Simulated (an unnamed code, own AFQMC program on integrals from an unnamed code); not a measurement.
# AlBH2 (singlet): quantum Monte Carlo beside coupled cluster at distance B1–Al2 = 2.055 Å, cc-pVDZ, part 2 of 3

unnamed code, Gaussian basis, and an in-house AFQMC program on its integrals; all values are calculated; cc-pVDZ, frozen cores.

**11. Phaseless AFQMC, single-determinant trial on RHF**

It reads the integrals that the CCSD(T) run on this determinant wrote.

The run is started by

```console
afqmc ham --method phaseless --trial hf --walkers 140 --populations 1 --least-time 40 --time-step 0.005 --steps-per-block 20 --equilibration-blocks 112 --max-blocks 600 --target-error 0.00102 --factor-cut 1e-05 --seed 9389 --taylor-order 6
```

The program printed:

```text
orbitals 36  electrons 4 4  factors 270 of 401
reference energy -267.61449648 Eh
CCSD correlation -0.17463571 Eh in 13 cycles, weight of the determinant in the CISD state 0.8324
energy of the start -267.614496 Eh
 block  time / (1/Eh)  mean weight  energy / Eh
     1     0.100  1.0003  -267.638923
     2     0.200  1.0010  -267.659727
     3     0.300  1.0010  -267.675839
     4     0.400  1.0014  -267.689835
     5     0.500  1.0001  -267.705361
     6     0.600  1.0007  -267.717581
     7     0.700  1.0007  -267.725737
     8     0.800  1.0006  -267.727600
     9     0.900  1.0001  -267.726036
    10     1.000  1.0003  -267.732320
    18     1.800  1.0016  -267.760130
    35     3.500  1.0008  -267.777993
    52     5.200  0.9998  -267.795672
    69     6.900  1.0002  -267.798093
    86     8.600  0.9996  -267.786871
   103    10.300  0.9977  -267.778834
   120    12.000  0.9991  -267.784815
   137    13.700  1.0003  -267.801835
   154    15.400  0.9992  -267.798771
   171    17.100  1.0008  -267.791678
   188    18.800  1.0002  -267.816075
   205    20.500  0.9994  -267.790437
   222    22.200  0.9990  -267.781336
   239    23.900  1.0004  -267.770739
   256    25.600  1.0002  -267.792028
   273    27.300  0.9992  -267.780999
   290    29.000  1.0003  -267.784362
   307    30.700  0.9988  -267.776706
   324    32.400  0.9999  -267.809826
   341    34.100  0.9997  -267.797433
   358    35.800  0.9999  -267.803322
   375    37.500  1.0016  -267.809288
   392    39.200  1.0007  -267.800080
   409    40.900  1.0006  -267.795082
   426    42.600  0.9994  -267.850276
   443    44.300  1.0013  -267.792971
   460    46.000  1.0000  -267.796842
   477    47.700  1.0001  -267.793172
   494    49.400  1.0006  -267.771888
   511    51.100  0.9998  -267.826655
   528    52.800  0.9992  -267.775078
   545    54.500  1.0001  -267.799588
   562    56.200  1.0002  -267.833954
   579    57.900  0.9991  -267.789503
   596    59.600  1.0005  -267.822921
   613    61.300  0.9999  -267.786540
   630    63.000  1.0003  -267.813910
   647    64.700  1.0007  -267.786217
   664    66.400  0.9987  -267.781123
   681    68.100  1.0002  -267.789707
   698    69.800  1.0014  -267.787780
blocks merged  error / Eh  count
     1  0.000678  600
     2  0.000883  300
     4  0.001151  150
     8  0.001352  75
    16  0.001700  37
    32  0.001924  18
    64  0.002608  9
energy -267.797513 +/- 0.001924 Eh
```

Hardware: 1 thread of Intel Xeon Platinum 8488C (Sapphire Rapids), shared host.

Energy -7287.1416 ± 0.0524 eV. Caveats: constraint bias not in the error; error above the target. The error still grows with block length (0.0462 to 0.0710 eV), so the bar may be too small.

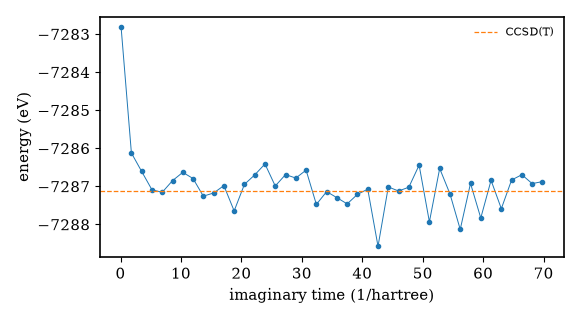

Block energies along the walk.

**12. Free-projection AFQMC, CISD trial on RHF**

It reads the integrals that the CCSD(T) run on this determinant wrote.

The run is started by

```console
afqmc ham --method free --trial cisd --walkers 70 --time-step 0.03 --max-blocks 80 --target-error 0.00034 --factor-cut 1e-05 --seed 8227 --times 0,0.3,0.6,1.2,1.8,2.4,3.6,4.8,6 --taylor-order 8
```

The program printed:

```text
orbitals 36  electrons 4 4  factors 270 of 401
reference energy -267.61449648 Eh
CCSD correlation -0.17463571 Eh in 13 cycles, weight of the determinant in the CISD state 0.8324
repeat  energy at the last time / Eh  error
    10  -267.797725  0.001387
    20  -267.798076  0.001208
    30  -267.799523  0.001324
    40  -267.799626  0.001096
    50  -267.799489  0.000968
    60  -267.799733  0.000877
    70  -267.799528  0.000789
    80  -267.799008  0.000723
time / (1/Eh)  energy / Eh  error  mean overlap
  0.00  -267.788792  0.000188  1.1986
  0.30  -267.792646  0.000211  1.1976
  0.60  -267.794465  0.000231  1.1968
  1.20  -267.796146  0.000269  1.2053
  1.80  -267.797570  0.000260  1.2025
  2.40  -267.797787  0.000356  1.2174
  3.60  -267.798658  0.000431  1.2186
  4.80  -267.798626  0.000688  1.2414
  6.00  -267.799008  0.000723  1.2632
energy -267.799008 +/- 0.000723 Eh
```

Energy -7287.1822 ± 0.0197 eV. Caveats: remainder of the start not in the error; error above the target.

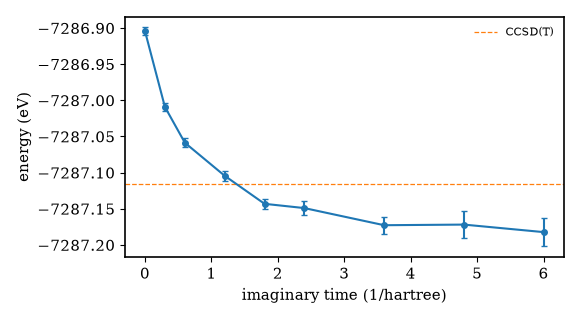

Energy against projection time, with error bars.

**13. Free-projection AFQMC, CISD trial on RHF (settings varied)**

It reads the integrals that the CCSD(T) run on this determinant wrote.

The run is started by

```console
afqmc ham --method free --trial cisd --walkers 200 --time-step 0.01 --max-blocks 60 --target-error 0.00068 --factor-cut 1e-05 --seed 7059 --times 0.0,0.2,0.4,0.8,1.2 --taylor-order 4
```

The program printed:

```text
orbitals 36  electrons 4 4  factors 270 of 401
reference energy -267.61449648 Eh
CCSD correlation -0.17463571 Eh in 13 cycles, weight of the determinant in the CISD state 0.8324
repeat  energy at the last time / Eh  error
    10  -267.796025  0.000365
    20  -267.796164  0.000304
    30  -267.796330  0.000231
time / (1/Eh)  energy / Eh  error  mean overlap
  0.00  -267.789218  0.000182  1.2030
  0.20  -267.791652  0.000175  1.2073
  0.40  -267.793501  0.000197  1.2024
  0.80  -267.795576  0.000254  1.2046
  1.20  -267.796353  0.000225  1.2226
energy -267.796353 +/- 0.000225 Eh
```

Hardware: 1 thread of Intel Xeon Platinum 8488C (Sapphire Rapids), shared host.

Energy -7287.1100 ± 0.0061 eV. The run doesn't count as converged. Caveats: remainder of the start not in the error; start not forgotten.

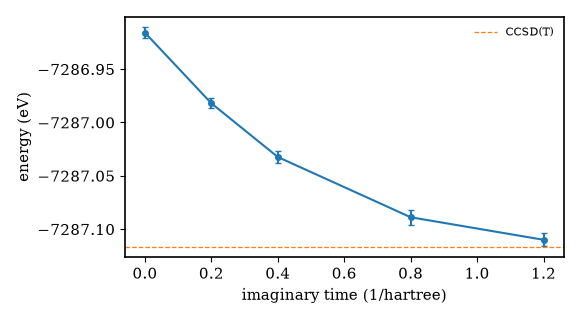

Energy against projection time, with error bars.

**14. Phaseless AFQMC, first-order trial on RHF (settings varied)**

It reads the integrals that the CCSD(T) run on this determinant wrote.

The run is started by

```console
afqmc ham --method phaseless --trial mp1 --walkers 80 --populations 1 --least-time 40 --time-step 0.04 --steps-per-block 5 --equilibration-blocks 50 --max-blocks 300 --target-error 0.00068 --factor-cut 1e-05 --seed 7889 --taylor-order 8
```

The program printed:

```text
orbitals 36  electrons 4 4  factors 270 of 401
reference energy -267.61449648 Eh
CCSD correlation -0.17463571 Eh in 13 cycles, weight of the determinant in the CISD state 0.8324
energy of the start -267.749402 Eh
 block  time / (1/Eh)  mean weight  energy / Eh
     1     0.200  1.0075  -267.755802
     2     0.400  1.0005  -267.762148
     3     0.600  1.0044  -267.767095
     4     0.800  0.9986  -267.773084
     5     1.000  1.0062  -267.776455
     6     1.200  0.9965  -267.780235
     7     1.400  0.9918  -267.781825
     8     1.600  0.9984  -267.784135
     9     1.800  0.9990  -267.783612
    10     2.000  0.9986  -267.785079
    17     3.400  1.0134  -267.787943
    25     5.000  1.0090  -267.794274
    33     6.600  1.0007  -267.796869
    41     8.200  1.0152  -267.798655
    49     9.800  1.0010  -267.788679
    57    11.400  0.9997  -267.798183
    65    13.000  1.0111  -267.787428
    73    14.600  1.0044  -267.791647
    81    16.200  1.0137  -267.798830
    89    17.800  0.9921  -267.794697
    97    19.400  1.0037  -267.800601
   105    21.000  1.0121  -267.797848
   113    22.600  0.9939  -267.790425
   121    24.200  0.9968  -267.798463
   129    25.800  1.0095  -267.798818
   137    27.400  1.0067  -267.792115
   145    29.000  1.0081  -267.798319
   153    30.600  0.9820  -267.789527
   161    32.200  1.0031  -267.797253
   169    33.800  1.0046  -267.801788
   177    35.400  1.0144  -267.802702
   185    37.000  1.0107  -267.797399
   193    38.600  1.0095  -267.805571
   201    40.200  0.9923  -267.793157
   209    41.800  1.0073  -267.793768
   217    43.400  0.9955  -267.786136
   225    45.000  1.0005  -267.787283
   233    46.600  0.9965  -267.788329
   241    48.200  0.9967  -267.795890
   249    49.800  1.0072  -267.794567
   257    51.400  1.0022  -267.795798
   265    53.000  1.0117  -267.807273
   273    54.600  1.0099  -267.799532
   281    56.200  0.9995  -267.811481
   289    57.800  0.9976  -267.799959
   297    59.400  1.0005  -267.801662
   305    61.000  1.0090  -267.800630
   313    62.600  1.0024  -267.789111
   321    64.200  0.9807  -267.797373
   329    65.800  0.9903  -267.792254
   337    67.400  1.0070  -267.796557
   345    69.000  1.0113  -267.799968
blocks merged  error / Eh  count
     1  0.000347  300
     2  0.000457  150
     4  0.000582  75
     8  0.000724  37
    16  0.000884  18
    32  0.001097  9
energy -267.796658 +/- 0.000884 Eh
```

Energy -7287.1183 ± 0.0241 eV. Caveats: constraint bias not in the error. The error still grows with block length (0.0197 to 0.0299 eV), so the bar may be too small.

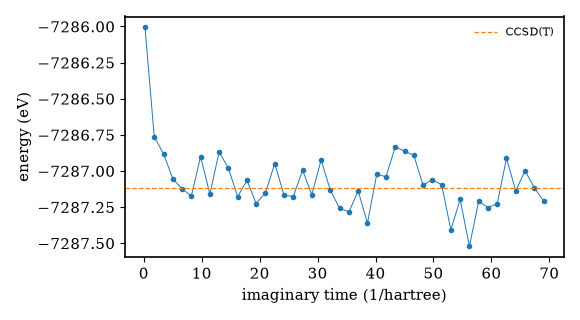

Block energies along the walk.

**15. UHF**

The input, in.yaml:

```yaml
crystal:
  periodic: [false, false, false]
  atoms:
    - {symbol: B, position_ang: [0.000000, -0.236580, 1.427367]}
    - {symbol: Al, position_ang: [0.000000, 0.116336, -0.597031]}
    - {symbol: H, position_ang: [0.000000, 0.366780, 2.461377]}
    - {symbol: H, position_ang: [0.000000, -0.943450, -1.789164]}
basis:
  gaussian: {orbitals: cc-pVDZ}
magnetization: {spin_polarized: true, initial_magnetization: 0}
hamiltonian: {xc: hf}
output: {orbitals: {seedname: orbitals}}
```

The run is started by

```console
dft run in.yaml --threads 1 --pin off --events-out ev --progress --plain --max-ram 1382MiB
```

The program printed, cut to the lines that bear on the results:

```text
Functional definition: HF
  name "HF"
  cite "Fock, Z. Phys. 61, 126 (1930) doi:10.1007/BF01340294"
  parent pbe
[...]
401 factors; integrals over basis functions are off by at most 1.1e-3 eV
[...]
mean field -7282.79887391 eV, -267.6379221578 hartree, gradient 6.2e-6 eV, S^2 0.859285; 9 other end points of the search recorded, 0 dependent functions left out
reference -7282.79887391 eV, -267.6379221578 hartree; 10, 10 occupied and 32, 32 virtual orbitals, 401 factors
Total energy: -7282.79887391 eV, -267.6379221578 hartree
```

Run time: 0.93 s. Hardware: 1 thread of Intel Xeon Platinum 8488C (Sapphire Rapids), shared host.

From the report: ⟨S²⟩ of the determinant 0.859 (pure singlet: 0.00). The determinant is far from a pure spin state, so its energy mixes those of several spin states (harmless only where they are near-degenerate, as at dissociation).

**16. CCSD(T) on UHF**

Edit in.yaml of step 15 so:

```diff
@@ -10,3 +10,2 @@
 magnetization: {spin_polarized: true, initial_magnetization: 0}
-hamiltonian: {xc: hf}
-output: {orbitals: {seedname: orbitals}}
+correlation: {method: ccsd_t, electrons: outside_noble_gas, hamiltonian_folder: ham}
```

The command is unchanged.

The program printed, cut to the lines that bear on the results:

```text
Functional definition: HF
  name "HF"
  cite "Fock, Z. Phys. 61, 126 (1930) doi:10.1007/BF01340294"
  parent pbe
[...]
401 factors; integrals over basis functions are off by at most 1.1e-3 eV
[...]
mean field -7282.79887391 eV, -267.6379221578 hartree, gradient 2.5e-6 eV, S^2 0.859286; 23 other end points of the search recorded, 0 dependent functions left out
[...]
reference -7282.60674073 eV, -267.6308613938 hartree; 4, 4 occupied and 32, 32 virtual orbitals, 401 factors
second order -3.22696500 eV of doubles, -0.00000000 eV of singles
cycle   1  -4.30617817 eV  change   -7.0e-6 eV  update   2.6e-5
[...]
cycle   3  -4.30616936 eV  change    3.5e-6 eV  update   4.6e-6
perturbative correction -0.19154680 eV, -0.0070392150 hartree
Total energy: -7287.10445689 eV, -267.7961494141 hartree
```

Run time: 7 s. Hardware: 1 thread of Intel Xeon Platinum 8488C (Sapphire Rapids), shared host.

From the report: ⟨S²⟩ of the determinant 0.916 (pure singlet: 0.00); correlation -4.4977 eV; T1 0.097; largest double amplitude 0.14. The determinant is far from a pure spin state, so its energy mixes those of several spin states (harmless only where they are near-degenerate, as at dissociation).

This run also writes the integrals to the folder ham.

**17. CCSDT(Q) on UHF**

Edit in.yaml of step 16 so:

```diff
@@ -10,2 +10,2 @@
 magnetization: {spin_polarized: true, initial_magnetization: 0}
-correlation: {method: ccsd_t, electrons: outside_noble_gas, hamiltonian_folder: ham}
+correlation: {method: ccsdt_q, electrons: outside_noble_gas}
```

Launched as before.

The program printed, cut to the lines that bear on the results:

```text
Functional definition: HF
  name "HF"
  cite "Fock, Z. Phys. 61, 126 (1930) doi:10.1007/BF01340294"
  parent pbe
[...]
769 factors; integrals over basis functions are off by at most 1.6e-7 eV
[...]
mean field -7282.79890216 eV, -267.6379231962 hartree, gradient 2.8e-6 eV, S^2 0.859290; 23 other end points of the search recorded, 0 dependent functions left out
[...]
reference -7282.60676985 eV, -267.6308624637 hartree; 4, 4 occupied and 32, 32 virtual orbitals, 769 factors
second order -3.22698855 eV of doubles, -0.00000000 eV of singles
cycle   1  -3.87438398 eV  change   -6.5e-1 eV  update   9.3e-2
[...]
cycle  40  -4.54973259 eV  change    1.1e-9 eV  update   6.9e-7
perturbative correction -0.01977199 eV, -0.0007266073 hartree
Total energy: -7287.17627443 eV, -267.7987886597 hartree
```

Run time: 23 s. Hardware: 1 thread of Intel Xeon Platinum 8488C (Sapphire Rapids), shared host.

From the report: ⟨S²⟩ of the determinant 0.916 (pure singlet: 0.00); correlation -4.5695 eV; T1 0.153; largest double amplitude 0.19. The determinant is far from a pure spin state, so its energy mixes those of several spin states (harmless only where they are near-degenerate, as at dissociation).

**18. Phaseless AFQMC, CISD trial on UHF**

It reads the integrals that the CCSD(T) run on this determinant wrote.

The run is started by

```console
afqmc ham --method phaseless --trial cisd --walkers 70 --populations 1 --least-time 40 --time-step 0.005 --steps-per-block 50 --equilibration-blocks 28 --max-blocks 300 --target-error 0.00034 --factor-cut 1e-05 --start spin_pure --seed 4363 --release-times 0.24,0.51,0.99,1.62,2.4 --release-step 0.03 --release-every 4 --taylor-order 6
```

The program printed:

```text
orbitals 36  electrons 4 4  factors 270 of 401
reference energy -267.63086139 Eh
CCSD correlation -0.15824847 Eh in 21 cycles, weight of the determinant in the CISD state 0.7450
energy of the start -267.756534 Eh
 block  time / (1/Eh)  mean weight  energy / Eh
     1     0.250  0.9990  -267.768488
     2     0.500  0.9988  -267.775313
     3     0.750  0.9988  -267.777357
     4     1.000  0.9995  -267.782790
     5     1.250  1.0012  -267.789635
     6     1.500  0.9999  -267.787140
     7     1.750  1.0009  -267.785828
     8     2.000  1.0007  -267.786500
     9     2.250  1.0002  -267.788732
    10     2.500  1.0017  -267.791629
    17     4.250  0.9986  -267.793142
    25     6.250  1.0003  -267.796845
    33     8.250  1.0006  -267.785133
    41    10.250  0.9993  -267.802781
    49    12.250  1.0002  -267.796344
    57    14.250  1.0016  -267.794414
    65    16.250  1.0002  -267.797517
    73    18.250  1.0012  -267.793107
    81    20.250  1.0005  -267.803845
    89    22.250  1.0004  -267.796208
    97    24.250  1.0013  -267.814417
   105    26.250  0.9990  -267.801877
   113    28.250  0.9993  -267.791080
   121    30.250  0.9994  -267.799951
   129    32.250  0.9997  -267.800301
   137    34.250  0.9997  -267.795140
   145    36.250  0.9992  -267.789418
   153    38.250  0.9995  -267.794457
   161    40.250  1.0014  -267.793510
   169    42.250  0.9997  -267.787134
   177    44.250  1.0003  -267.800072
   185    46.250  0.9991  -267.805380
   193    48.250  0.9996  -267.792373
   201    50.250  1.0006  -267.798041
   209    52.250  1.0003  -267.798173
   217    54.250  1.0004  -267.795840
   225    56.250  0.9876  -267.799758
   233    58.250  1.0011  -267.799023
   241    60.250  1.0008  -267.802324
   249    62.250  1.0011  -267.804934
   257    64.250  1.0006  -267.805765
   265    66.250  0.9986  -267.801928
   273    68.250  1.0005  -267.811484
   281    70.250  0.9995  -267.791062
   289    72.250  0.9999  -267.800443
   297    74.250  0.9992  -267.791297
   305    76.250  0.9992  -267.803559
   313    78.250  0.9997  -267.803912
   321    80.250  1.0000  -267.790985
blocks merged  error / Eh  count
     1  0.000308  300
     2  0.000388  150
     4  0.000476  75
     8  0.000600  37
    16  0.000686  18
    32  0.000731  9
released: time / (1/Eh)  energy / Eh  error  mean overlap
  0.24  -267.797141  0.000683  1.0016
  0.51  -267.796986  0.000587  1.0018
  0.99  -267.797625  0.000628  1.0100
  1.62  -267.798042  0.000627  1.0035
  2.40  -267.798962  0.000791  0.9782
energy -267.797048 +/- 0.000686 Eh
```

Hardware: 1 thread of Intel Xeon Platinum 8488C (Sapphire Rapids), shared host.

Energy -7287.1289 ± 0.0187 eV. Caveats: constraint bias not in the error; error above the target.

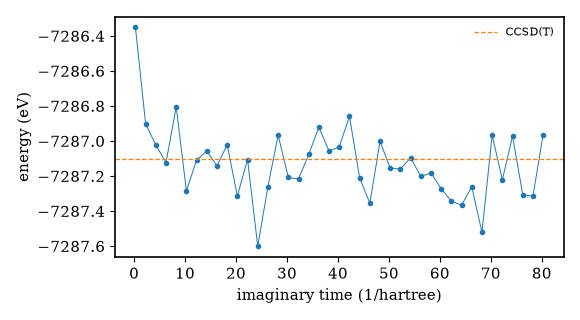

Block energies along the walk.

(Continued in part 3 of 3.)
